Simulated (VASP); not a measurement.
Sb: geometry relaxation

Sb (P-1, 1 atom in the cell), computed with Kohn-Sham DFT of a periodic cell, r2SCAN, VASP PAW PBE potentials, recommended, no spin polarisation (VASP 6.6.1).

The structure derives from a Materials Project entry. It belongs to a series of runs on one base structure; here: cell strained at random at fixed volume.

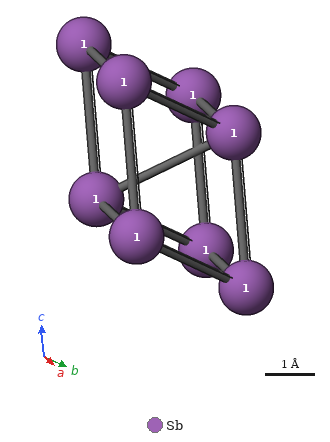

*The starting structure (ball-and-stick view of the cell of the calculation, seen slightly off an axis; atoms are numbered from 1 in the order of the input).*

Near neighbours in the crystal (not all of them lie inside the picture): Sb has 8 Sb at 3.22 to 3.27 Å.

### INCAR
```
ALGO = Normal
EDIFF = 1E-6
EDIFFG = -0.01
ENCUT = 520
IBRION = 2
ISIF = 2
ISMEAR = 0
LASPH = True
LCHARG = False
LMIXTAU = True
LREAL = False
LWAVE = False
METAGGA = R2SCAN
NELM = 60
NSW = 60
PREC = Accurate
SIGMA = 0.05
```

### KPOINTS
```
k-points
0
Gamma
  10 10 10
```

### POSCAR
```
Sb
1.0
   -1.8274360000      1.8985010000      1.8836590000
    1.8389810000     -1.8729380000      1.8696420000
    1.8464120000      1.8919150000     -1.8580960000
Sb
1
Direct
   -0.0575420000     -0.0385430000     -0.0279460000
```

Launch command:
```bash
cat potpaw_PBE.64/Sb/POTCAR > POTCAR
mpirun -np 1 vasp_std > vasp.out
```

### OSZICAR
```
N       E                     dE             d eps       ncg     rms          rms(c)
DAV:   1    -0.130918122845E+02   -0.13092E+02   -0.17559E+03  6084   0.575E+02
DAV:   2    -0.257242210338E+02   -0.12632E+02   -0.12041E+02  8664   0.790E+01
DAV:   3    -0.259140129967E+02   -0.18979E+00   -0.18816E+00  7188   0.109E+01
DAV:   4    -0.259147442276E+02   -0.73123E-03   -0.73086E-03  8418   0.866E-01
DAV:   5    -0.259147466654E+02   -0.24378E-05   -0.24387E-05  7368   0.374E-02    0.155E+00
DAV:   6    -0.252069288350E+02    0.70782E+00   -0.12868E-01  6378   0.348E+00    0.998E-01
DAV:   7    -0.253839810409E+02   -0.17705E+00   -0.10819E-01  6048   0.302E+00    0.167E-01
DAV:   8    -0.253281681564E+02    0.55813E-01   -0.93198E-02  6090   0.278E+00    0.692E-02
DAV:   9    -0.253276987430E+02    0.46941E-03   -0.43989E-04  8232   0.213E-01    0.841E-02
DAV:  10    -0.253269853255E+02    0.71342E-03   -0.72844E-05  7272   0.103E-01    0.101E-01
DAV:  11    -0.253288756496E+02   -0.18903E-02   -0.21392E-03  6162   0.580E-01    0.441E-02
DAV:  12    -0.253288330449E+02    0.42605E-04   -0.20293E-04  6198   0.190E-01    0.304E-02
DAV:  13    -0.253288702389E+02   -0.37194E-04   -0.12883E-06  8520   0.147E-02    0.279E-02
DAV:  14    -0.253290283526E+02   -0.15811E-03   -0.37849E-05  6228   0.661E-02    0.781E-03
DAV:  15    -0.253290603932E+02   -0.32041E-04   -0.98512E-06  6078   0.448E-02    0.201E-03
DAV:  16    -0.253290600930E+02    0.30017E-06   -0.20542E-07  3348   0.563E-03
   1 F= -.25329060E+02 E0= -.25328465E+02  d E =-.253291E+02
```

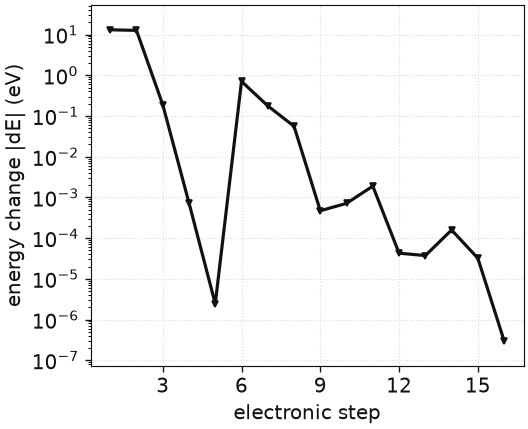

*Convergence of the self-consistent field: energy change |dE| against the electronic step.*

It takes 16 electronic steps. The density is held fixed in the first few steps, and dE rises again when its update begins.

### Parts of OUTCAR
```
EDIFF = 1E-6
   EDIFFG = -0.01
   ENCUT = 520
   IBRION = 2
   ISIF = 2
   ISMEAR = 0
   LASPH = True
   LREAL = False
   METAGGA = R2SCAN
   NELM = 60
   NSW = 60
   PREC = Accurate

 ion  position               nearest neighbor table
   1  0.942  0.961  0.972-

  LATTYP: Found a triclinic cell.
 ALAT       =     3.2226245637
 B/A-ratio  =     1.6373875252
 C/A-ratio  =     1.0026824709
 COS(alpha) =     0.0049917081
 COS(beta)  =     0.3478189780
 COS(gamma) =     0.8088371489

  Lattice vectors:

 A1 = (   1.8389810000,  -1.8729380000,   1.8696420000)
 A2 = (   3.6969380000,   0.0445400000,   3.7648470000)
 A3 = (  -1.8464120000,  -1.8919150000,   1.8580960000)

Analysis of symmetry for initial positions (statically):
=====================================================================
 Subroutine PRICEL returns:
 Original cell was already a primitive cell.

 Routine SETGRP: Setting up the symmetry group for a
 triclinic supercell.

 Subroutine GETGRP returns: Found  2 space group operations
 (whereof  1 operations were pure point group operations)
 out of a pool of  2 trial point group operations.

The static configuration has the point symmetry C_1 .
 The point group associated with its full space group is S_2 .

Analysis of symmetry for dynamics (positions and initial velocities):
=====================================================================
 Subroutine PRICEL returns:
 Original cell was already a primitive cell.

 Routine SETGRP: Setting up the symmetry group for a
 triclinic supercell.

 Subroutine GETGRP returns: Found  2 space group operations
 (whereof  1 operations were pure point group operations)
 out of a pool of  2 trial point group operations.

The dynamic configuration has the point symmetry C_1 .
 The point group associated with its full space group is S_2 .

 Subroutine INISYM returns: Found  2 space group operations
 (whereof  1 operations are pure point group operations),
 and found     1 'primitive' translations

----------------------------------------------------------------------------------------

                                     Primitive cell

  volume of cell :      26.2131

  direct lattice vectors                    reciprocal lattice vectors
    -1.827436000  1.898501000  1.883659000    -0.002178494  0.262049334  0.264654069
     1.838981000 -1.872938000  1.869642000     0.270525513 -0.003145716  0.265621435
     1.846412000  1.891915000 -1.858096000     0.269998063  0.262489249 -0.002618266

  length of vectors
     3.239135627  3.222624564  3.231269160     0.372446473  0.379142052  0.376571925

  position of ions in fractional coordinates (direct lattice)
     0.942458000  0.961457000  0.972054000

  ion indices of the primitive-cell ions
   primitive index   ion index
                 1           1

----------------------------------------------------------------------------------------

 KPOINTS: k-points

Automatic generation of k-mesh.
 Grid dimensions read from file:
 generate k-points for:   10   10   10

 Generating k-lattice:

  Cartesian coordinates                     Fractional coordinates (reciprocal lattice)
    -0.000217849  0.026204933  0.026465407     0.100000000  0.000000000  0.000000000
     0.027052551 -0.000314572  0.026562143     0.000000000  0.100000000  0.000000000
     0.026999806  0.026248925 -0.000261827    -0.000000000  0.000000000  0.100000000

  Length of vectors
     0.037244647  0.037914205  0.037657193

  Shift w.r.t. Gamma in fractional coordinates (k-lattice)
     0.000000000  0.000000000  0.000000000

 Subroutine IBZKPT returns following result:
 ===========================================

 Found    504 irreducible k-points:

 Following reciprocal coordinates:
            Coordinates               Weight
  0.000000  0.000000  0.000000      1.000000
  0.100000  0.000000  0.000000      2.000000
  0.200000  0.000000  0.000000      2.000000
  0.300000  0.000000  0.000000      2.000000
  0.400000  0.000000  0.000000      2.000000
  0.500000  0.000000  0.000000      1.000000
  0.000000  0.100000  0.000000      2.000000
  0.100000  0.100000 -0.000000      2.000000
  0.200000  0.100000  0.000000      2.000000
  0.300000  0.100000  0.000000      2.000000
  0.400000  0.100000  0.000000      2.000000
  0.500000  0.100000  0.000000      2.000000
 -0.400000  0.100000  0.000000      2.000000
 -0.300000  0.100000  0.000000      2.000000
 -0.200000  0.100000  0.000000      2.000000
 -0.100000  0.100000  0.000000      2.000000
  0.000000  0.200000  0.000000      2.000000
  0.100000  0.200000  0.000000      2.000000
  0.200000  0.200000 -0.000000      2.000000
  0.300000  0.200000  0.000000      2.000000
  0.400000  0.200000  0.000000      2.000000
  0.500000  0.200000  0.000000      2.000000
 -0.400000  0.200000 -0.000000      2.000000
 -0.300000  0.200000  0.000000      2.000000
 [... further k-points ...]
   k-points           NKPTS =    504   k-points in BZ     NKDIM =    504   number of bands    NBANDS=      6
   number of dos      NEDOS =    301   number of ions     NIONS =      1
   total plane-waves  NPLWV =  13824
   dimension x,y,z NGX =    24 NGY =   24 NGZ =   24
   dimension x,y,z NGXF=    48 NGYF=   48 NGZF=   48
   ions per type =               1
   NGX,Y,Z   is equivalent  to a cutoff of  12.32, 12.38, 12.35 a.u.
   NGXF,Y,Z  is equivalent  to a cutoff of  24.64, 24.76, 24.70 a.u.
 SYSTEM =  unknown system
   PREC   = accura    normal or accurate (medium, high low for compatibility)
   ISTART =      0    job   : 0-new  1-cont  2-samecut
   ICHARG =      2    charge: 1-file 2-atom 10-const
   ISPIN  =      1    spin polarized calculation?
   LNONCOLLINEAR =      F non collinear calculations
   LSORBIT =      F    spin-orbit coupling
   LASPH  =      T    aspherical Exc in radial PAW
   ENCUT  =  520.0 eV  38.22 Ry    6.18 a.u.   6.02  5.99  6.01*2*pi/ulx,y,z
   NELM   =     60;   NELMIN=  2; NELMDL= -5     # of ELM steps
   EDIFF  = 0.1E-05   stopping-criterion for ELM
   LREAL  =      F    real-space projection
   EDIFFG = -.1E-01   stopping-criterion for IOM
   NSW    =     60    number of steps for IOM
   IBRION =      2    ionic relax: 0-MD 1-quasi-New 2-CG
   NFREE  =      1    steps in history (QN), initial steepest desc. (CG)
   ISIF   =      2    stress and relaxation
   ISYM   =      2    0-nonsym 1-usesym 2-fastsym
   POTIM  = 0.5000    time-step for ionic-motion
   TEBEG  =    0.0;   TEEND  =   0.0 temperature during run
   PSTRESS=    0.0 pullay stress
   NELECT =       5.0000    total number of electrons
   NUPDOWN=      -1.0000    fix difference up-down
   EMIN   =  10.00;   EMAX   =-10.00  energy-range for DOS
   EFERMI =   0.00;   METHOD = LEGACY
   ISMEAR =     0;   SIGMA  =   0.05  broadening in eV -4-tet -1-fermi 0-gaus
   EFERMI_NEDOS =   21; number of points for ismear=-14 and -15
   IALGO  =     38    algorithm
   IMIX   =      4    mixing-type and parameters
     AMIX     =   0.40;   BMIX     =  1.00
     AMIX_MAG =   1.60;   BMIX_MAG =  1.00
  volume/ion in A,a.u.               =      26.21       176.89
  Fermi-wavevector in a.u.,A,eV,Ry     =   0.942378  1.780837 12.083016  0.888077
  Thomas-Fermi vector in A             =   2.069982
   LORBIT       =      0    0 simple, 1 ext, 2 COOP (PROOUT), +10 PAW based schemes
   METAGGA = R2SCAN    functional components
   LHFCALC =     F    Hartree Fock is set to
   AEXX    =    0.0000 exact exchange contribution
   IVDW    =     0    specifies the selected vdW correction
   LEPSILON=     F    determine dielectric tensor
   LRPA    =     F    only Hartree local field effects (RPA)
 conjugate gradient relaxation of ions
 non-spin polarized calculation
 Gauss-broadening in eV      SIGMA  =   0.05
  energy-cutoff  :      520.00
  volume of cell :       26.21
 maximum number of plane-waves:       719
   NGX = 13   NGY = 11   NGZ = 13

 number of electron       5.0000000 magnetization

 Free energy of the ion-electron system (eV)
  ---------------------------------------------------
  ext. energy  EPLUGINS =         0.00000000
  ---------------------------------------------------
  free energy    TOTEN  =       -25.32906009 eV

  energy without entropy =      -25.32787089  energy(sigma->0) =      -25.32846549

 E-fermi :   8.7319     XC(G=0): -10.9010     alpha+bet :-13.6569

 val. band max:        8.7297244802   @ k =   0.1000  -0.3000   0.4000
 cond. band min:       8.7321343701   @ k =  -0.3000  -0.4000   0.3000
 fundamental gap:      0.0024098899
 Fermi energy:         8.7319007154

 k-point     1 :       0.0000    0.0000    0.0000
  band No.  band energies     occupation
      1      -4.9359      2.00000
      2      14.5269      0.00000
      3      14.8252      0.00000
      4      14.8755      0.00000
      5      19.5196      0.00000
      6      19.8365      0.00000

 k-point     2 :       0.1000    0.0000    0.0000
  band No.  band energies     occupation
      1      -4.7161      2.00000
      2      12.8579      0.00000
      3      14.1459      0.00000
      4      14.6852      0.00000
      5      18.8829      0.00000
      6      18.9735      0.00000

 k-point     3 :       0.2000    0.0000    0.0000
  band No.  band energies     occupation
      1      -4.0611      2.00000
      2       9.7619      0.00000
      3      12.8898      0.00000
      4      14.2626      0.00000
      5      17.7174      0.00000
      6      17.8487      0.00000

 k-point     4 :       0.3000    0.0000    0.0000
  band No.  band energies     occupation
      1      -2.9939      2.00000
      2       6.6694      2.00000
      3      11.7789      0.00000
      4      13.7437      0.00000
      5      16.8452      0.00000
      6      17.0096      0.00000

 k-point     5 :       0.4000    0.0000    0.0000
  band No.  band energies     occupation
      1      -1.6203      2.00000
      2       4.0162      2.00000
      3      11.0531      0.00000
      4      13.3447      0.00000
      5      16.3265      0.00000
      6      16.5025      0.00000

 [... the levels of 18 k-points are left out ...]

 k-point    24 :      -0.3000    0.2000    0.0000
  band No.  band energies     occupation
      1      -3.3652      2.00000
      2       8.5293      2.00000
      3      10.9069      0.00000
      4      13.2149      0.00000
      5      17.4657      0.00000
      6      18.2930      0.00000

 [... further k-points ...]

------------------------ aborting loop because EDIFF is reached ----------------------------------------

  FORCE on cell =-STRESS in cart. coord.  units (eV):
  Direction    XX          YY          ZZ          XY          YZ          ZX
  --------------------------------------------------------------------------------------
  -------------------------------------------------------------------------------------
  Total        0.2948959      0.4965282      0.3617685      0.0009204     -0.0390827      0.0275301
  in kB       18.0243872     30.3483881     22.1117209      0.0562542     -2.3887836      1.6826719
  external PRESSURE =      23.4948321 kB  Pullay stress =       0.0000000 kB

 VOLUME and BASIS-vectors are now :
 -----------------------------------------------------------------------------
  energy-cutoff  :      520.00
  volume of cell :       26.21
      direct lattice vectors                 reciprocal lattice vectors
    -1.827436000  1.898501000  1.883659000    -0.002178494  0.262049334  0.264654069
     1.838981000 -1.872938000  1.869642000     0.270525513 -0.003145716  0.265621435
     1.846412000  1.891915000 -1.858096000     0.269998063  0.262489249 -0.002618266

 POSITION                                       TOTAL-FORCE (eV/Angst)
 -----------------------------------------------------------------------------------
      1.84063      1.82755      1.76668         0.000000      0.000000      0.000000
 -----------------------------------------------------------------------------------
    total drift:                                0.000000      0.000000     -0.000000

  FREE ENERGIE OF THE ION-ELECTRON SYSTEM (eV)
  ---------------------------------------------------
  free  energy   TOTEN  =       -25.3290600930 eV

  energy  without entropy=      -25.3278708938  energy(sigma->0) =      -25.32846549

 reached required accuracy - stopping structural energy minimisation
```

### CONTCAR
```
Sb
   1.00000000000000
    -1.8274360000000001    1.8985010000000000    1.8836590000000000
     1.8389810000000000   -1.8729380000000000    1.8696420000000000
     1.8464119999999999    1.8919150000000000   -1.8580960000000000
  Sb
     1
Direct
     0.9424580000000020    0.9614570000000029    0.9720540000000000

  0.00000000E+00  0.00000000E+00  0.00000000E+00
```

### Key numbers

- outcome: converged
- space group (tolerance 0.01 Å): P-1 (2)
- electrons treated: 5
- free energy: −25.3291 eV
- Fermi energy: 8.732 eV
- gap on the k-point mesh: none (metallic)
- pressure: 2.35 GPa
- final volume: 26.21 Å³
- largest force (length of the vector): under 0.001 eV/Å
- hardware: 1 thread of AMD EPYC (Zen 5), 176 GiB of memory available, shared host
- wall time: 2.9 min
- peak memory: 0.19 GiB
